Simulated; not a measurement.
# GaAs (F-43m): converging a phonon calculation, part 3 of 4

Wanted: convergence of the phonons of GaAs (F-43m) against cost.

DFT PBE, scalar-relativistic, plane waves, PAW.

So far. Step 10 (Another k mesh, k-mesh 8×8×8, q mesh 2×2×2): The highest optical mode at the zone centre (no LO-TO term) is 252.1 cm⁻¹, +0.2 cm⁻¹ against the base run. Step 11 (Another k mesh, q mesh 2×2×2): The highest optical mode at the zone centre (no LO-TO term) is 251.9 cm⁻¹, +0.0 cm⁻¹ against the base run. The relaxed cell has a = 5.745 Å (conventional setting).

**12. Another k mesh, k-mesh 18×18×18, q mesh 2×2×2**

The k mesh is changed to 18×18×18 on a small fixed q mesh, to find the coarsest that serves.

input.yaml

```yaml
crystal:
  lattice:
    - [0.0, 2.8726922801, 2.8726922801]
    - [2.8726922801, 0.0, 2.8726922801]
    - [2.8726922801, 2.8726922801, 0.0]
  atoms:
    - { symbol: Ga, position: [0.0, 0.0, 0.0] }
    - { symbol: As, position: [0.25, 0.25, 0.25] }
kpoints:
  mp_grid: { grid: [18, 18, 18] }
hamiltonian:
  xc: pbe
scf:
  occupations: { method: gaussian, width: 0.02 }
output:
  eigenvalues: true
phonons:
  method: dfpt
  qmesh: [2, 2, 2]
  temperatures: { t_max: 1000, t_step: 50 }
  qpath:
    path:
      - [[0.0, 0.0, 0.0], [-0.5, -0.5, 0.0], [-0.375, -0.375, 0.25]]
      - [[-0.375, 0.0, 0.375], [0.0, 0.0, 0.0], [0.0, 0.0, 0.5], [-0.5, -0.25, 0.25], [-0.5, -0.5, 0.0]]
    npoints: 10
```

Command:

```console
$ dft run input.yaml --threads 4 --pin off --max-ram 7168MiB --backend cpu --events-out ev --progress --plain --runs-dir out
```

Numbers of over 12 decimals in the logs are rounded to 6 here.

The log of the run:

```text
[...]
Crystal: 2 atoms, lattice volume = 47.413 Å³
Basis set: ecut = 420 eV, 941 PW (Γ), exchange–correlation on 60×60×60 points (8 copies of the dense FFT grid, shifted against one another)
Bands: 18, of which v1, the nominal top of the filled ones, is band 14 counted from 1 (13 counted from 0)
Symmetry: 24 space group operations
k-points: 195 of 5832 (time reversal used)
[...]
optical modes at Γ + LO–TO along q̂ = [0.0000, 1.0000, 0.0000]:
      ω (cm⁻¹)  modes    IR ((D/Å)²/amu)
        251.78      2             6.2624
        268.82      1             3.1312
  optical modes at Γ + LO–TO along q̂ = [0.0000, 0.0000, 1.0000]:
      ω (cm⁻¹)  modes    IR ((D/Å)²/amu)
        251.78      2             6.2624
        268.82      1             3.1312
--- Phonons (arbitrary-q DFPT): 3 irreducible q on the 2×2×2 mesh ---
[...]
interpolated dispersion: 63 rows × 6 modes
[...]
[key lines of the parts left out:]
SCF converged after 9 iterations
Free energy (F): -8639.861129 eV
Fermi energy:    7.623117 eV
```

Wall time 4.7 min (4 threads of Arm Neoverse V1, shared host); peak memory 3.1 GiB; 18 min of CPU time.

The highest optical mode at the zone centre (no LO-TO term) is 251.8 cm⁻¹, -0.1 cm⁻¹ against the base run.

**13. Side by side**

Times are for 4 threads of Arm Neoverse V1, shared host. The series side by side:

```
no.    k-mesh  lowest mode on the q mesh (acoustic modes at Γ apart) (cm⁻¹)  highest frequency on the path or at a solved wavevector (cm⁻¹)     time  memory (GiB)
  1     8×8×8                                                         59.47                                                           269.1     36 s          0.76
  2  12×12×12                                                         59.67                                                           268.9     97 s           1.5
  3  18×18×18                                                         59.71                                                           268.8  4.7 min           3.1
```

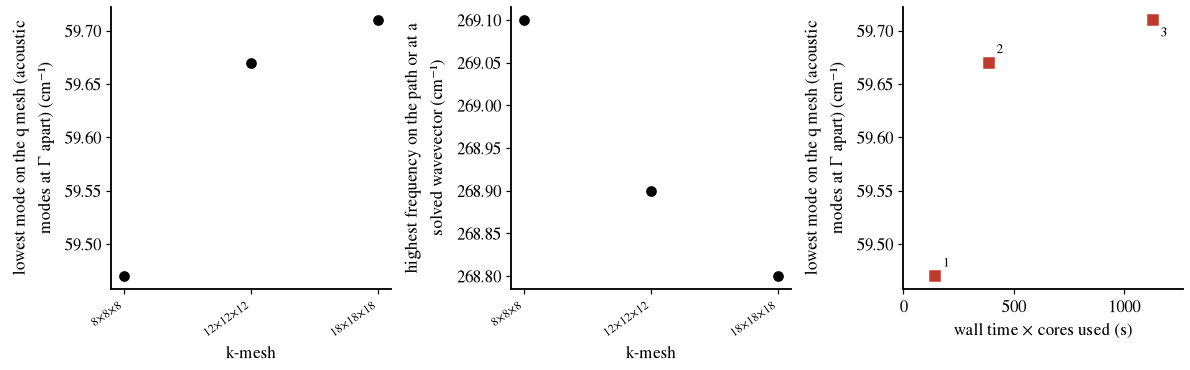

The series as plots; the last panel sets the first result against cost, with the runs numbered as in the table.

The phonon density of states has structure finer than the step of the table below, so its rows give means over 20 cm⁻¹, whole bins alone (the curve runs from 2.5 to 268 cm⁻¹). Peaks (cm⁻¹: height): 8×8×8 62.5: 0.0449, 182.5: 0.0297, 242.5: 0.166; 12×12×12 62.5: 0.0453, 182.5: 0.0300, 242.5: 0.169; 18×18×18 62.5: 0.0454, 182.5: 0.0301, 242.5: 0.170.

The runs together. Table of phonon density of states by wavenumber; means over each step; values in 1/cm⁻¹/cell:

```
wavenumber (cm⁻¹)    8×8×8  12×12×12  18×18×18
               20  0.00218   0.00215   0.00215
               40   0.0100   0.00992   0.00990
               60   0.0353    0.0353    0.0353
               80   0.0299    0.0301    0.0302
              100   0.0174    0.0175    0.0175
              120   0.0125    0.0125    0.0125
              140  0.00563   0.00565   0.00565
              160  0.00994   0.00997   0.00997
              180   0.0207    0.0207    0.0208
              200   0.0118    0.0118    0.0118
              220   0.0218    0.0218    0.0218
              240    0.102     0.102     0.102
```

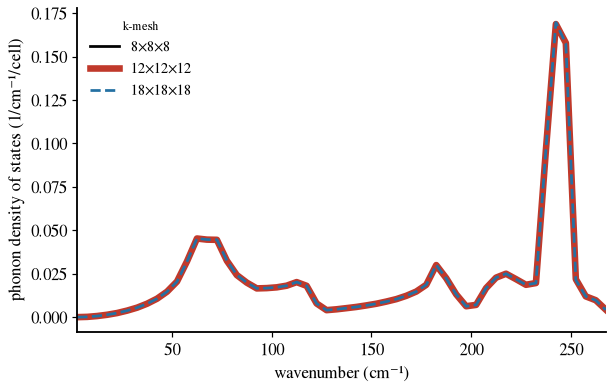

Phonon density of states, plotted against wavenumber.

The runs together, line C_V. C_V, 8×8×8 = 12×12×12 = 18×18×18 against temperature:

```
temperature (K)  C_V, 8×8×8 = 12×12×12 = 18×18×18 (J/mol-atom/K)
              0                                                0
             50                                             7.30
            100                                             15.3
            150                                             19.5
            200                                             21.6
            250                                             22.7
            300                                             23.4
            350                                             23.8
            400                                             24.0
            450                                             24.2
            500                                             24.3
            550                                             24.4
            600                                             24.5
            650                                             24.6
            700                                             24.6
            750                                             24.7
            800                                             24.7
            850                                             24.7
            900                                             24.8
            950                                             24.8
           1000                                             24.8
```

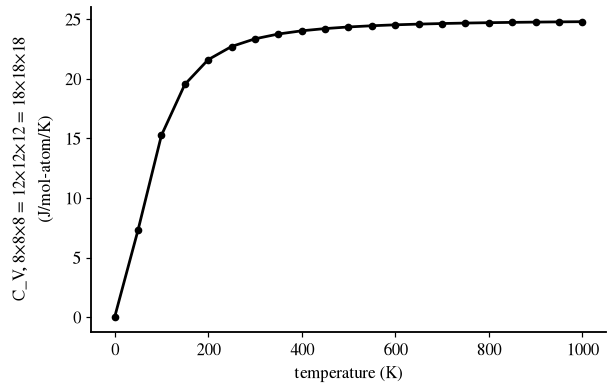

C_V, 8×8×8 = 12×12×12 = 18×18×18 against temperature.

**14. Another cutoff, cutoff 170 eV, q mesh 2×2×2**

The cutoff is set to 170 eV on a small fixed q mesh.

input.yaml, as its differences from that of step 12:

```diff
@@ -9,3 +9,3 @@
 kpoints:
-  mp_grid: { grid: [18, 18, 18] }
+  mp_grid: { grid: [12, 12, 12] }
 hamiltonian:
@@ -25 +25,3 @@
     npoints: 10
+basis:
+  ecutwfc: 170
```

The log of the run:

```text
Warning: basis.ecutwfc = 170 eV is below the records' recommended 420 eV, and the density's cutoff is lower with it unless basis.ecutrho_ratio is high enough to keep the records' density cutoff: compare with a run at a higher cutoff
[...]
Crystal: 2 atoms, lattice volume = 47.413 Å³
Basis set: ecut = 170 eV, 259 PW (Γ), exchange–correlation on 36×36×36 points (8 copies of the dense FFT grid, shifted against one another)
Bands: 18, of which v1, the nominal top of the filled ones, is band 14 counted from 1 (13 counted from 0)
Symmetry: 24 space group operations
k-points: 72 of 1728 (time reversal used)
[...]
SCF iter   1: F=—  HF=-8616.853325 eV  |F-HF|=—  |Δ(HF+E_count)|=         —  Δρ=1.07e-1  dr2=2.42e0  ethr=1.77e-3  ⟨swp⟩=3.4  Hψ=5105  notcnv=0
[...]
SCF iter   9: F=-8606.700989 eV  HF=-8606.700989 eV  |F-HF|=1.82e-12  |Δ(HF+E_count)|=  2.42e-10  Δρ=6.44e-8  dr2=1.89e-12  ethr=1.00e-12  ⟨swp⟩=3.2  Hψ=5564  notcnv=0
SCF 1 converged in 9 iterations: F = -8606.700989 eV  dr2 = 1.89e-12
[...]
SCF iter   2: F=-8606.700989 eV  HF=-8606.700989 eV  |F-HF|=1.82e-12  |Δ(HF+E_count)|=  2.71e-10  Δρ=2.95e-8  dr2=6.05e-13  ethr=1.00e-12  ⟨swp⟩=4.1  Hψ=4567  notcnv=0
SCF 2 converged in 2 iterations: F = -8606.700989 eV  dr2 = 6.05e-13
k-points: 280 of 1728 (irreducible under 4 space group operations, time reversal used)
[...]
SCF iter   2: F=-8606.700971 eV  HF=-8606.700971 eV  |F-HF|=0.00e0  |Δ(HF+E_count)|=  9.46e-11  Δρ=2.70e-8  dr2=4.37e-13  ethr=1.00e-12  ⟨swp⟩=5.0  Hψ=14645  notcnv=0
WARN: a fill by count may have filled part of one level: at k-index 0 the highest filled band, 7.122294 eV, and the lowest empty band, 7.122294 eV, stand 1.954e-14 eV apart, within the solve's uncertainty, 1.000e-5 eV. If they are one level, whatever splits it, however little, can move the result. A smearing (`scf.occupations.method` with a `width`) well over the split that the run's distortions make, where the deck  [...]
SCF 3 converged in 2 iterations: F = -8606.700971 eV  dr2 = 4.37e-13
[...]
phonons: the run's symmetry doesn't show that the Born effective charges vanish, and it interpolates frequencies without the dipole-dipole term. In a polar insulator or semiconductor they then lack LO-TO splitting, and the branches near Gamma, sound speeds, density of states, thermodynamics and thermal conductivity can be off. Where the input admits it, phonons.dielectric: true or phonons.non_analytic_term supplies t [...]
[...]
SCF converged after 9 iterations
Free energy (F): -8606.700989 eV
[...]
Internal energy: -8606.700971 eV  (E = F + TS)
E sigma→0 (E₀):  -8606.700980 eV
Entropy (-TS):   -0.000018 eV (-0.009 meV/atom)
Fermi energy:    7.128385 eV
[...]
--- Band table (eV; the first three rows and the last of 72) ---
  k-point 0: bands = [... 10 lower, -5.3716, 6.5721, 7.1223, 7.1223, 7.1223, 11.0767, 11.0767, 11.0767]
  k-point 1: bands = [... 10 lower, -5.3013, 5.5330, 7.0253, 7.0253, 7.8646, 11.1865, 11.2279, 11.2279]
  k-point 2: bands = [... 10 lower, -5.0908, 4.2034, 6.7999, 6.7999, 8.2331, 11.6047, 11.6047, 11.7678]
  k-point 71: bands = [... 10 lower, -3.2604, 0.5174, 3.9359, 4.1478, 11.2621, 12.1568, 12.4238, 13.6234]
[...]
ASR residual: 1.010e-4 → 0.000e0 eV/Å²; symmetrization residual: 7.299e-6 eV/Å²
  ASR residual per site (eV/Å²): 1.01e-4 2.31e-5
  Γ frequencies (cm⁻¹): 0.00 0.00 0.00 298.66 298.66 298.66
--- Phonons (arbitrary-q DFPT): 3 irreducible q on the 2×2×2 mesh ---
[...]
interpolated dispersion: 62 rows × 6 modes
[...]
zero-point energy: 0.070298 eV/cell   skipped modes (ω ≤ 0): 324, of them read as no rigid motion or as one in doubt: 321 (1.167e0 modes/cell left out, lowest -54.86 cm⁻¹)   left out of the sums: 1.95e-1 of the cell's modes: C_V's classical limit lies that fraction below 3 k_B per atom; for a crystal, a wire or a layer, F and S can be off by more, and a phonons.interpolated_qmesh denser along its periods is the remedy for the sampling
```

Run time: 29 s. Hardware: 4 threads; peak memory 0.87 GiB.

The run finished; it serves as a test, and its numbers are not taken as the result.

**15. Another cutoff, cutoff 230 eV, q mesh 2×2×2**

The cutoff is set to 230 eV on a small fixed q mesh.

input.yaml, as its differences from that of step 14:

```diff
@@ -26,2 +26,2 @@
 basis:
-  ecutwfc: 170
+  ecutwfc: 230
```

The log of the run:

```text
[...]
Crystal: 2 atoms, lattice volume = 47.413 Å³
Basis set: ecut = 230 eV, 339 PW (Γ), exchange–correlation on 48×48×48 points (8 copies of the dense FFT grid, shifted against one another)
Bands: 18, of which v1, the nominal top of the filled ones, is band 14 counted from 1 (13 counted from 0)
Symmetry: 24 space group operations
k-points: 72 of 1728 (time reversal used)
[...]
SCF iter   1: F=—  HF=-8636.270061 eV  |F-HF|=—  |Δ(HF+E_count)|=         —  Δρ=1.69e-2  dr2=5.78e-2  ethr=1.77e-3  ⟨swp⟩=4.5  Hψ=5392  notcnv=0
[...]
SCF iter   9: F=-8635.505435 eV  HF=-8635.505435 eV  |F-HF|=1.82e-12  |Δ(HF+E_count)|=  3.09e-11  Δρ=3.41e-8  dr2=3.55e-13  ethr=1.00e-12  ⟨swp⟩=5.0  Hψ=4708  notcnv=0
SCF 1 converged in 9 iterations: F = -8635.505435 eV  dr2 = 3.55e-13
[...]
SCF iter   3: F=-8635.505435 eV  HF=-8635.505435 eV  |F-HF|=0.00e0  |Δ(HF+E_count)|=  3.64e-12  Δρ=3.61e-8  dr2=3.50e-13  ethr=1.00e-12  ⟨swp⟩=1.0  Hψ=2880  notcnv=0
SCF 2 converged in 3 iterations: F = -8635.505435 eV  dr2 = 3.50e-13
k-points: 280 of 1728 (irreducible under 4 space group operations, time reversal used)
[...]
SCF iter   4: F=-8635.505426 eV  HF=-8635.505426 eV  |F-HF|=1.64e-11  |Δ(HF+E_count)|=  7.64e-11  Δρ=3.44e-7  dr2=3.04e-11  ethr=1.00e-12  ⟨swp⟩=3.1  Hψ=17725  notcnv=0
SCF 3 converged in 4 iterations: F = -8635.505426 eV  dr2 = 3.04e-11
[...]
DFPT response loops at Γ: preconditioner auto → Resta (q_TF=auto, 2.499 Å⁻¹)  ε∞=57.3 (no band partly filled); β = 1.00, the filter's whole step (`scf.mixing.beta` (0.50) is not read by the response loops at its default; to damp them type it under 1.00, their step now; it binds the ground state too); Broyden in place of MSR1
[...]
Bands: 15, of which v1, the nominal top of the filled ones, is band 14 counted from 1 (13 counted from 0)
k-points: 280
[...]
Eigensolver: Dense (280 Hₖ)
SCF iter   1: F=—  HF=-8640.062414 eV  |F-HF|=—  |Δ(HF+E_count)|=         —  Δρ=1.76e-2  dr2=5.96e-2  ethr=1.00e-1
[...]
SCF iter   7: F=-8639.401085 eV  HF=-8639.401085 eV  |F-HF|=7.79e-9  |Δ(HF+E_count)|=   5.96e-8  Δρ=7.44e-6  dr2=1.40e-8  ethr=1.38e-9
SCF 1 converged in 7 iterations: F = -8639.401085 eV  dr2 = 1.40e-8
[...]
SCF converged after 9 iterations
Free energy (F): -8635.505435 eV
[...]
Internal energy: -8635.505417 eV  (E = F + TS)
E sigma→0 (E₀):  -8635.505426 eV
Entropy (-TS):   -0.000017 eV (-0.009 meV/atom)
Fermi energy:    7.513684 eV
[...]
--- Band table (eV; the first three rows and the last of 72) ---
  k-point 0: bands = [... 10 lower, -4.9372, 7.4983, 7.4983, 7.4983, 7.5167, 11.3073, 11.3073, 11.3073]
  k-point 1: bands = [... 10 lower, -4.8685, 6.1415, 7.3790, 7.3790, 8.5166, 11.3965, 11.4468, 11.4468]
  k-point 2: bands = [... 10 lower, -4.6556, 4.7345, 7.1318, 7.1318, 8.8587, 11.8053, 11.8053, 12.0441]
  k-point 71: bands = [... 10 lower, -2.6883, 1.0204, 4.1649, 4.3667, 11.8504, 12.2417, 12.7588, 13.6369]
[...]
ASR residual: 2.643e-5 → 0.000e0 eV/Å²; symmetrization residual: 2.829e-6 eV/Å²
  ASR residual per site (eV/Å²): 3.72e-6 2.64e-5
  Γ frequencies (cm⁻¹): 0.00 0.00 0.00 258.55 258.55 258.55
[...]
ε∞ (high-frequency dielectric tensor):
       16.012962    -0.000000    -0.000000
       -0.000000    16.012962     0.000000
       -0.000000     0.000000    16.012962
[...]
Born effective charges Z* (e; rows j = field, columns β = displacement):
    site 0:
         2.23425   -0.00000   -0.00000
        -0.00000    2.23425    0.00000
         0.00000   -0.00000    2.23425
    site 1:
        -2.23425    0.00000    0.00000
         0.00000   -2.23425   -0.00000
        -0.00000    0.00000   -2.23425
  Z* charge neutrality: 1.300e-2 e pre-enforcement
[...]
optical modes at Γ without the LO–TO term, one row a degenerate level:
      ω (cm⁻¹)  modes    IR ((D/Å)²/amu)
        258.55      3             9.5668
  optical modes at Γ + LO–TO along q̂ = [1.0000, 0.0000, 0.0000]:
      ω (cm⁻¹)  modes    IR ((D/Å)²/amu)
        258.55      2             6.3779
        275.33      1             3.1889
  optical modes at Γ + LO–TO along q̂ = [0.0000, 1.0000, 0.0000]:
      ω (cm⁻¹)  modes    IR ((D/Å)²/amu)
        258.55      2             6.3779
        275.33      1             3.1889
  optical modes at Γ + LO–TO along q̂ = [0.0000, 0.0000, 1.0000]:
      ω (cm⁻¹)  modes    IR ((D/Å)²/amu)
        258.55      2             6.3779
        275.33      1             3.1889
--- Phonons (arbitrary-q DFPT): 3 irreducible q on the 2×2×2 mesh ---
[...]
interpolated dispersion: 63 rows × 6 modes
[...]
```

Run time: 1.8 min. Hardware: 4 threads; peak memory 1.9 GiB; 7.1 min of CPU time.

The run finished; it serves as a test, and its numbers are not taken as the result.

(Continued in part 4 of 4.)

[Logs are printed without paths, hosts, clocks, repeated set-up lines and the standing remarks that a program may print on its own settings, such as how far it seeks lower states.]

[Hosts, paths, dates, database ids (printed as entryN), source tags and the programs' standing remarks are cut or masked in the printed files.]
